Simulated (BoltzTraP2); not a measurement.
# BaO₂: S against the chemical potential

BaO₂ (space group Cmmm, No. 65); a = 3.883 Å, b = 6.809 Å and c = 3.441 Å. Bands from the unnamed code with LDA, interpolated and summed by BoltzTraP2 with a constant relaxation time.

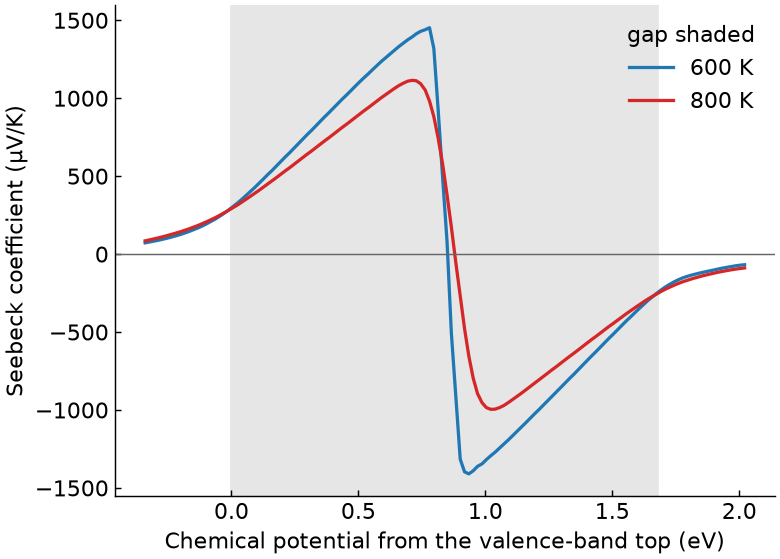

At 600 K S reaches 1454 µV/K on the hole side of the gap and −1408 µV/K on the electron side. It passes through zero at 0.85 eV, where the parts of holes and electrons cancel, close to the middle of the gap. The rule of Goldsmid and Sharp, E_g ≈ 2e|S|T at the largest |S|, gives 1.74 eV; the gap of these bands is 1.68 eV. LDA tends to make gaps too small, and the peaks with them. The run says nothing on whether this crystal structure is the stable one.

Values given without a source come from calculations.

Measured cost of this study's runs, whether or not they are used above (LDA, BaO2, 3 atoms), all on 2 threads of Arm Neoverse V1, shared host:

| program | run | k-mesh | cutoff | dense mesh | wall time |
| --- | --- | --- | --- | --- | --- |
| unnamed code | cell relaxation | 8×8×8 | 420 eV | – | 17 s |
| unnamed code | SCF, dense-mesh levels and bands, from a saved state | 8×8×8 | 420 eV | 12×12×12 | 8.9 s |
| BoltzTraP2 | BoltzTraP2 interpolation and integration | – | – | 12×12×12 | 6.4 s |
